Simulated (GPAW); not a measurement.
# XANES of CdAg at the Ag L₃ edge

CdAg, cubic, space group Pm3̄m (No. 221), with a = 3.330 Å. The nearest neighbours of the Ag atom in question are eight Cd at 2.88 Å and six Ag at 3.33 Å. GPAW gave the spectrum, with LDA and dipole transitions into the empty bands. One of the 16 atoms of the repeated cell carries a core hole, and the excited electron sits in the lowest empty state. The lines are broadened by a Gaussian of 2.4 eV full width that widens to 3.5 eV at 25 eV.

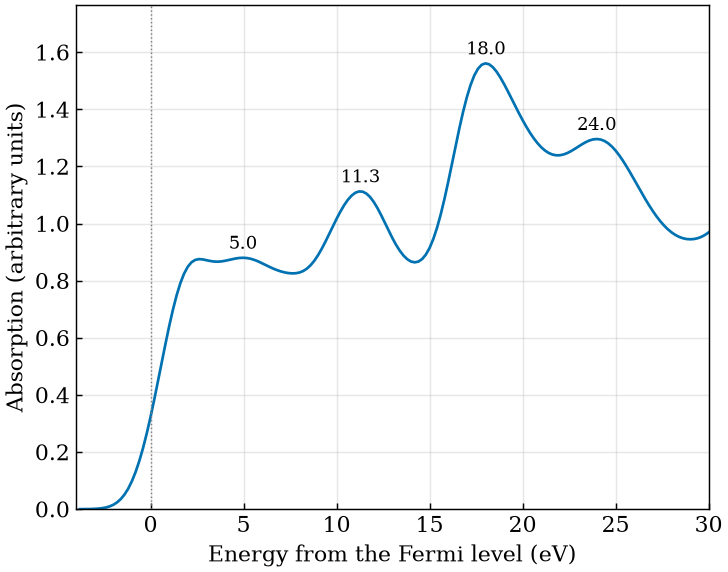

The curve peaks 18.0 eV above the Fermi level, with others at 5.0 eV, 11.3 eV and 24.0 eV (56 %, 71 % and 83 % of its height). Half of the greatest height is reached at 1.6 eV. Only the L₃ part is shown: the L₂ edge isn't added. Only 6.7 Å part a hole from its images, so a larger cell could change the shape somewhat.

Values given without a source come from calculations.

Run times and hardware (GPAW, LDA, CdAg, cutoff 500 eV), all on 4 MPI ranks of Arm Neoverse V1, shared host:

| run | atoms | k-mesh | spectrum's k-mesh | empty bands | core hole | wall time |
| --- | --- | --- | --- | --- | --- | --- |
| SCF | 2 | 7×7×7 | – | – | – | 7 s |
| core-level spectrum | 16 | 4×4×4 | 5×5×5 | 178 | XCH | 5.1 min |
